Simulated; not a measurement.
# Where Tl_B puts its levels in the gap of BP (F-43m)

Charge states of Tl_B in BP (F-43m), set against the band edges. Model: a cell of 54 host atoms with 1 B taken out and 1 Tl put in.

Program: an electronic-structure code. Level of theory: place-levels on r2SCAN runs: charge-transition levels and formation energies with image-charge correction and potential alignment at the atomic sites; PAW set soft_1. Results are calculated unless marked as measured.

## (1) The starting structure

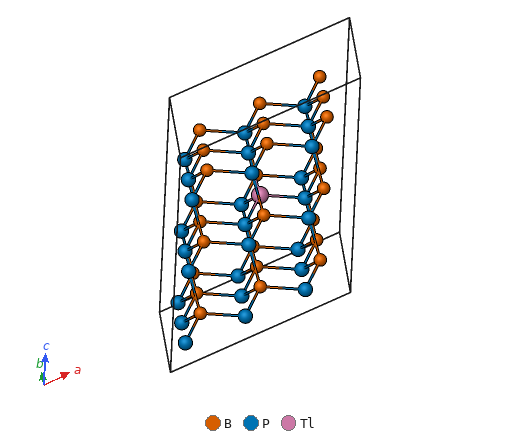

The cell as given, slightly off an axis (boron orange, phosphorus blue, thallium pink).

The cell holds 54 atoms: 26 B, 27 P and 1 Tl. Cell: a = 9.623 Å, b = 9.623 Å, c = 9.623 Å, α = 60.0°, β = 60.0°, γ = 60.0°. It derives from BP (space group F-43m). Nearest the centre at fractional (0.667, 0.333, 0.667): Tl47 at 0.00 Å, P22 at 1.96 Å, P40 at 1.96 Å, P24 at 1.96 Å, P28 at 1.96 Å, B41 at 3.21 Å, B35 at 3.21 Å, B29 at 3.21 Å.

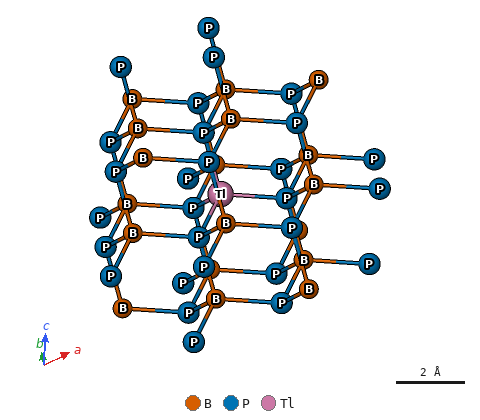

The atoms within 5 Å of the centre.

Known beforehand: the electronic dielectric constant, 9.31, and the static one, 9.42, computed on the host (DFPT, PBEsol, on the r2SCAN cell), and a cell off the functional's own equilibrium shifts the ionic part.

The cell's shortest repeat is 9.6 Å.

## (2) What was run first

Levels follow from differences of total energies between charge states, each relaxed by itself.

Random displacements of about 0.05 Å break the site symmetry at the start, so that the relaxation can reach a distorted minimum if there is one. Forces are taken on a 2×2×2 shifted mesh. The cell holds 2 electrons more than the neutral one, with a uniform background that keeps it neutral on the whole.

The sampling was tested on the host first: at the k-points planned (1x1x1 shifted 0.25 0.25 0.25) its energy lies 0.152 eV an atom from the dense-mesh value, so the final energies take a denser sampling.

One of the inputs; charge, spin and start change from state to state.

File qm2.relax/input.yaml:

```yaml
crystal:
  lattice:
    - [0.0, 6.80455623, 6.80455623]
    - [6.80455623, 0.0, 6.80455623]
    - [6.80455623, 6.80455623, 0.0]
  atoms:
    - { symbol: B, position: [0.0, 0.0, 0.0] }
    - { symbol: P, position: [0.25, 0.25, 0.25] }
[... 2 atom lines left out ...]
    - { symbol: B, position: [0.0, 0.0, 0.66666667] }
    - { symbol: P, position: [0.25, 0.25, 0.91666667] }
[... 2 atom lines left out ...]
    - { symbol: B, position: [0.0, 0.33333333, 0.33333333] }
    - { symbol: P, position: [0.25, 0.58333333, 0.58333333] }
    - { symbol: B, position: [0.0, 0.33333333, 0.66666667] }
[... 10 atom lines left out ...]
    - { symbol: P, position: [0.58333333, 0.25, 0.58333333] }
[... 1 atom line left out ...]
    - { symbol: P, position: [0.58333333, 0.25, 0.91666667] }
    - { symbol: B, position: [0.33333333, 0.33333333, 0.0] }
    - { symbol: P, position: [0.58333333, 0.58333333, 0.25] }
[... 1 atom line left out ...]
    - { symbol: P, position: [0.58333333, 0.58333333, 0.58333333] }
    - { symbol: B, position: [0.33333333, 0.33333333, 0.66666667] }
[... 5 atom lines left out ...]
    - { symbol: B, position: [0.33333333, 0.66666667, 0.66666667] }
[... 1 atom line left out ...]
    - { symbol: B, position: [0.66666667, 0.0, 0.0] }
[... 2 atom lines left out ...]
    - { symbol: P, position: [0.91666667, 0.25, 0.58333333] }
    - { symbol: B, position: [0.66666667, 0.0, 0.66666667] }
[... 1 atom line left out ...]
    - { symbol: B, position: [0.66666667, 0.33333333, 0.0] }
[... 1 atom line left out ...]
    - { symbol: B, position: [0.66666667, 0.33333333, 0.33333333] }
[... 1 atom line left out ...]
    - { symbol: Tl, position: [0.66666667, 0.33333333, 0.66666667] }
[... 3 atom lines left out ...]
    - { symbol: B, position: [0.66666667, 0.66666667, 0.33333333] }
[... 1 atom line left out ...]
    - { symbol: B, position: [0.66666667, 0.66666667, 0.66666667] }
    - { symbol: P, position: [0.91666667, 0.91666667, 0.91666667] }
  host:
    repeats: [3, 3, 3]
    atoms:
      - { symbol: B, position: [0.0, 0.0, 0.0] }
      - { symbol: P, position: [0.75, 0.75, 0.75] }
total_charge: -2
basis:
  ecutwfc: 500
  xc_grid: 2
hamiltonian:
  xc: r2scan
  pseudopotentials: { kind: paw, paw: { folder: soft_1 } }
kpoints:
  mp_grid: { grid: [2, 2, 2], shift: [0.5, 0.5, 0.5] }
scf:
  occupations: { method: fixed }
  max_iter: 100
output:
  forces: true
  charged_corrections:
    epsilon: 9.31
    static_epsilon: 9.42
    defect_position: [0.666667, 0.333333, 0.666667]
relax:
  f_tol: 0.02
  max_steps: 80
  random_displacement: { amplitude: 0.05, seed: 8991 }
checkpoint:
  write: "../qm2.relax.run"
  compress: false
  write_wavefunctions: true
  write_every: 100000
```

Run with:

```console
> dft run input.yaml --threads 4 --pin off --max-ram 7536MiB --backend cpu --events-out ev --progress --plain --runs-dir out
```

The run of this state that the levels use, under r2SCAN:

File qm2.point/input.yaml:

```yaml
crystal:
  checkpoint: "../qm2.relax.run"
  host: checkpoint
total_charge: -2
basis:
  ecutwfc: 500
  xc_grid: 2
hamiltonian:
  xc: r2scan
  pseudopotentials: { kind: paw, paw: { folder: soft_1 } }
kpoints:
  mp_grid: { grid: [2, 2, 2], shift: [0.5, 0.5, 0.5] }
scf:
  occupations: { method: fixed }
  max_iter: 100
output:
  forces: true
  eigenvalues: true
  charged_corrections:
    epsilon: 9.31
    static_epsilon: 9.42
    defect_position: [0.666667, 0.333333, 0.666667]
  eigenstates: { localisation: true }
  populations: true
checkpoint:
  read: "../qm2.relax.run"
  write: "../qm2.point.run"
  compress: false
  write_wavefunctions: false
  write_every: 100000
```

Relaxations under r2SCAN at a 2×2×2 shifted mesh; times on 4 threads of Arm Neoverse N1, shared host:

```
charge  moment (μB)  occupations    outcome  steps  largest displacement against the far atoms (Å)     time
    −2            0        fixed  converged      6                                            0.36  4.6 min
    −1            1        fixed  converged      6                                            0.35   11 min
     0            0        fixed  converged      5                                            0.35    4 min
     0            2        fixed  converged     10                                            0.38   19 min
    +1            1        fixed  converged     11                                            0.37   20 min
    +1            3        fixed  converged      7                                            0.41   14 min
    −2            2        fixed  converged      6                                            0.37   13 min
```

Single points under r2SCAN at a 2×2×2 shifted mesh; times on 4 threads of Arm Neoverse N1, shared host:

```
charge  moment (μB)  occupations    outcome     time
    −2            0        fixed  converged     49 s
    −1            1        fixed  converged    2 min
     0            0        fixed  converged     49 s
     0            2        fixed  converged  1.9 min
    +1            1        fixed  converged    100 s
    +1            3        fixed  converged  1.8 min
    −2            2        fixed  converged  1.8 min
```

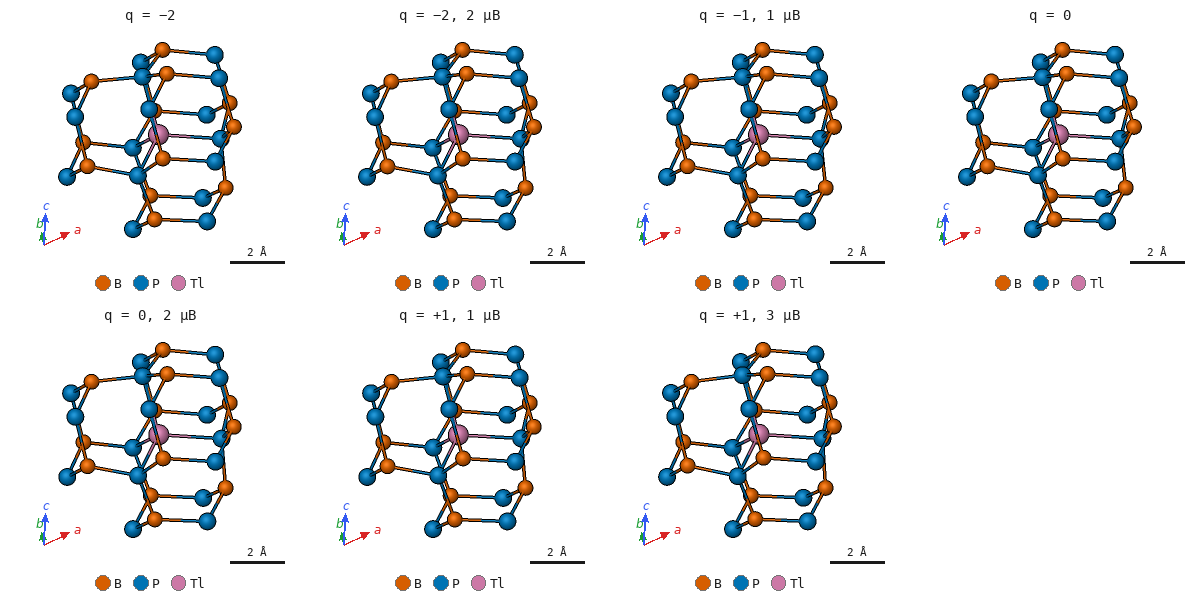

The structures near the centre after relaxation with r2SCAN, by charge.

Distances (Å) from Tl47 to the nearest atoms after relaxation with r2SCAN:

```
charge  moment (μB)      1.      2.      3.      4.      5.      6.
    −2            0  P 2.33  P 2.33  P 2.33  P 2.33  B 3.26  B 3.26
    −2            2  P 2.33  P 2.33  P 2.33  P 2.33  B 3.26  B 3.26
    −1            1  P 2.32  P 2.32  P 2.32  P 2.32  B 3.26  B 3.26
     0            0  P 2.31  P 2.31  P 2.31  P 2.31  B 3.26  B 3.26
     0            2  P 2.32  P 2.34  P 2.35  P 2.36  B 3.24  B 3.24
    +1            1  P 2.30  P 2.33  P 2.33  P 2.35  B 3.24  B 3.24
    +1            3  P 2.38  P 2.38  P 2.38  P 2.39  B 3.25  B 3.25
```

## (3) Placing the levels, r2SCAN

A charged cell interacts with its images and the background, and its potential has another zero than the host's. place-levels removes the first by a point-charge model, screened by the static dielectric constant since the ions have relaxed around the charge, and the second by comparing potentials at atoms far from the defect.

The host is a run of the defect-free crystal in the same cutoffs, grids and k-points, so that basis and sampling errors cancel in part in the differences. The host is run in a cell of 2 atoms on a matching mesh. Its band edges are searched through the zone by a band path, so the gap is smaller than, or equal to, that on the mesh. Chemical potentials are energies per atom of B (alpha-rhombohedral (B12)) and Tl (hcp), run with the same functional and cutoff.

File levels.point.yaml:

```yaml
host:
  run: host.point.run
states: [qm2.point.run, qm1_M1.point.run, q0.point.run, q0_M2.point.run, qp1_M1.point.run, qp1_M3.point.run, qm2_M2.point.run]
geometry_from:
  qm2.point.run: qm2.relax.run
  qm1_M1.point.run: qm1_M1.relax.run
  q0.point.run: q0.relax.run
  q0_M2.point.run: q0_M2.relax.run
  qp1_M1.point.run: qp1_M1.relax.run
  qp1_M3.point.run: qp1_M3.relax.run
  qm2_M2.point.run: qm2_M2.relax.run
  host.point.run: host.relax.run
chemical_potentials:
  B:
    energy: -156.554104
    dataset: <sha256 of the dataset>
  Tl:
    energy: -11460.43654
    dataset: "<sha256 of the dataset>"
epsilon: 9.31
static_epsilon: 9.42
vertical:
  - { from: qm2.point.run, to: qm2.point_neutral.run }
  - { from: qm1_M1.point.run, to: qm1_M1.point_neutral.run }
  - { from: qp1_M1.point.run, to: qp1_M1.point_neutral.run }
  - { from: qp1_M3.point.run, to: qp1_M3.point_neutral.run }
  - { from: qm2_M2.point.run, to: qm2_M2.point_neutral.run }
```

Run with:

```console
> dft place-levels levels.point.yaml -- --threads 4 --pin off --max-ram 7536MiB
```

Numbers of over 12 decimals in the logs are rounded to 6 here.

Output:

```text
[... repeated set-up lines and file paths are left out, and long positions are rounded to six places ...]
(+1/0) 0.052 eV beneath the valence edge (-0.072 eV without the band-filling correction), in the valence band
(0/-1) 1.445 eV above the valence edge (+1.800 eV without the band-filling correction), in the conduction band; not on the lower envelope
(-1/-2) 1.444 eV above the valence edge (+2.147 eV without the band-filling correction), in the conduction band; not on the lower envelope
(0/-2) 1.444 eV above the valence edge (+1.974 eV without the band-filling correction), in the conduction band: charges between them are lowest nowhere
formation energy of charge +1: +6.647 eV with the Fermi level at the valence edge
formation energy of charge 0: +6.595 eV with the Fermi level at the valence edge
formation energy of charge -1: +8.039 eV with the Fermi level at the valence edge
formation energy of charge -2: +9.484 eV with the Fermi level at the valence edge
vertical -2 to 0: no energy, since no alignment is typed
[...]
of states[6] (qm2_M2.point.run): it parts from the run at its places by a charge that spreads by about 3 Å along one vector (1.4 Å or more is wide), by its potential at epsilon 9.31, taken for that of held ions (one typed too small widens it), where the [...]
  of vertical[0].from (qm2.point.run): it parts from the run at its places by a charge that spreads by about 3.3 Å along one vector (1.4 Å or more is wide), by its potential at epsilon 9.31, taken for that of held ions (one typed too small widens it), where [...]
  of vertical[1].from (qm1_M1.point.run): stability_check_not_made; [...]
  of vertical[2].from (qp1_M1.point.run): band_overlap_at_count; stability_check_not_made; of the run under geometry_from: band_overlap_at_count; [...]
  of vertical[3].from (qp1_M3.point.run): its moments are held at its close (magnetization.spin_locking), by a field of 0.728 eV a Bohr magneton, and its energy and levels are of the state that this holds: a run that lets them go can end lower; [...]
  of vertical[4].from (qm2_M2.point.run): its moments are held at its close (magnetization.spin_locking), by a field of 0.334 eV a Bohr magneton, and its energy and levels are of the state that this holds: a run that lets them go can end lower; [...]
```

The job ended after 1.3 s (4 threads of Arm Neoverse N1, shared host).

Levels between the charges placed, in eV above the valence top:

```
        gap (eV)  (+1/0)  (0/−1)  (−1/−2)
r2SCAN      1.41   -0.05    1.44     1.44
```

Corrections by state:

```
charge  moment (μB)  image terms and alignment (eV)  band filling (eV)  ε used  over the lowest of its charge, as the program ranks them, band filling apart (eV)
    +1          1.0                           0.632             -0.020    9.42                                                                              0.000
     0          0.0                           0.000                  -       -                                                                              0.000
    −1          1.0                          -0.282             -0.356    9.42                                                                              0.000
    −2          0.0                          -0.218             -1.058    9.42                                                                              0.000
    +1          3.0                           0.631                  -    9.42                                                                              1.562
     0          2.0                           0.000                  -       -                                                                              1.493
    −2          2.0                          -0.228                  -    9.42                                                                              0.559
```

The charged structures listed were also run neutral, and place-levels reads from each pair, by the potential or the spins, how wide the charge is by which they differ; that can be the carrier of either run.

```
charge  rms radius (Å)  spread where it is widest against the cell (Å)  wide from (Å)  reading
    +1             3.1                                            2.03           1.36     wide
    −1             5.7                                            3.27           1.36     wide
    −2             5.7                                            3.30           1.36     wide
```

The neutral runs of these pairs need not share the spin of the lowest neutral state, and very wide values only mean spread over the cell.

From the program's caveats on the states, each cut to its opening words:

- charge +1 (1 μB): it parts from the run at its places by a charge that spreads by about 2 Å along one vector (1.4 Å or more is wide), by its potential at epsilon 9.31, taken for [...]
- charge +1 (1 μB): a band-filling correction moves a carrier to the host's band edge, which changes its energy by -0.020 eV
- charge +1 (1 μB), 0 (2 μB), −2 (2 μB): filled levels lie above empty ones at the fixed electron count
- charge +1 (1 μB), −1 (1 μB), +1 (3 μB), 0 (2 μB), −2 (2 μB): flagged: stability check not made
- charge 0: its alignment with the host at atomic sites is doubtful: the mean over the far sites moves by +0.1442 eV from their farther parts to their nearer, more than [...]
- charge −1 (1 μB), −2: it parts from the run at its places by a charge that spreads by about 3.3 Å along one vector (1.4 Å or more is wide), by its potential at epsilon 9.31, taken [...]
- charge −1 (1 μB): a band-filling correction moves a carrier to the host's band edge, which changes its energy by -0.356 eV
- charge −1 (1 μB): its alignment with the host at atomic sites is doubtful: the mean over the far sites moves by +0.1218 eV from their farther parts to their nearer, more than [...]
- charge −2: a band-filling correction moves a carrier to the host's band edge, which changes its energy by -1.058 eV
- charge −2: its alignment with the host at atomic sites is doubtful: the mean over the far sites moves by +0.0992 eV from their farther parts to their nearer, more than [...]
- charge +1 (3 μB): its alignment with the host at atomic sites is doubtful: the mean over the far sites moves by -0.1206 eV from their farther parts to their nearer, more than [...]
- charge +1 (3 μB): its moments are held at its close (magnetization.spin_locking), by a field of 0.728 eV a Bohr magneton, and its energy and levels are of the state that this [...]
- charge 0 (2 μB): its moments are held at its close (magnetization.spin_locking), by a field of 0.729 eV a Bohr magneton, and its energy and levels are of the state that this [...]
- charge −2 (2 μB): it parts from the run at its places by a charge that spreads by about 3 Å along one vector (1.4 Å or more is wide), by its potential at epsilon 9.31, taken for [...]

The host's formation energy from the elements is -0.484 eV per atom; it sets how far the chemical potentials can move.

Formation energies (eV), B-rich (Δμ(B) = 0.00 eV, Δμ(P) = -0.97 eV, Δμ(Tl) = 0.00 eV):

```
charge  Fermi level at the valence top  at the conduction bottom
    +1                            6.65                      8.05
     0                            6.59                      6.59
    −1                            8.04                      6.63
    −2                            9.48                      6.67
```

Formation energies (eV), P-rich (Δμ(P) = 0.00 eV, Δμ(B) = -0.97 eV, Δμ(Tl) = 0.00 eV):

```
charge  Fermi level at the valence top  at the conduction bottom
    +1                            5.68                      7.09
     0                            5.63                      5.63
    −1                            7.07                      5.66
    −2                            8.52                      5.70
```

## (4) What came out

| Quantity | Value |
| --- | --- |
| gap of the host | 1.41 eV (r2SCAN) |
| level (plus 1/0) | 0.05 eV below the valence top (-0.07 eV above the valence top without the band-filling term) |
| level (0/minus 1) | 1.44 eV above the valence top, past the conduction bottom, not a change between lowest states (1.80 eV above the valence top without the band-filling term) |
| level (minus 1/minus 2) | 1.44 eV above the valence top, past the conduction bottom, not a change between lowest states (2.15 eV above the valence top without the band-filling term) |
| lowest of the charges placed, just above the valence top (0.02 eV) | 0 |
| lowest of the charges placed, just below the conduction bottom (0.02 eV) | 0 |
| lowest formation energy at mid-gap of the charges run, B-rich | 6.59 eV |
| lowest formation energy at mid-gap of the charges run, P-rich | 5.63 eV |

**Reading.** Of the charges placed (−2, −1, 0 and +1), 0 is the lowest from 0.02 eV above the valence top to 0.02 eV below the conduction bottom, a gap of 1.41 eV. States placed: +1 at 1 μB and 3 μB; 0 at 0 μB and 2 μB; −1 at 1 μB; −2 at 0 μB and 2 μB. Other spin states or structures, where not listed, weren't placed. The program finds carriers beyond a band edge of the host and adds a band-filling term at charge −2 (-1.06 eV), −1 (-0.36 eV) and +1 (-0.02 eV); steps to such a charge show no bound level, and a defect level inside a band would be read the same way. Tl is taken at its element; compounds, which aren't counted here, bound the chemical potentials and would shift these formation energies. The program doubts the alignment of potentials for at least one state, a sign that the cell is small. What this leaves open: r2SCAN makes the gap too small and tends to spread out bound carriers; spin–orbit coupling, which can matter with heavy atoms, is left out.

[Logs are printed without paths, hosts, clocks, repeated set-up lines and the standing remarks that a program may print on its own settings, such as how far it seeks lower states.]

[Hosts, paths, dates, database ids (printed as entryN), source tags and the programs' standing remarks are cut or masked in the printed files.]

[Where a table of states has a column of steps, it counts the stored structures, which are thinned; the runs took as many ionic steps or more.]

[A defect's name tells the site on which it was built; relaxed atoms can leave that site.]

[For some hosts the program warned that the k-mesh of the response run may be too coarse for force constants and the static dielectric constant; such warnings are not shown here.]
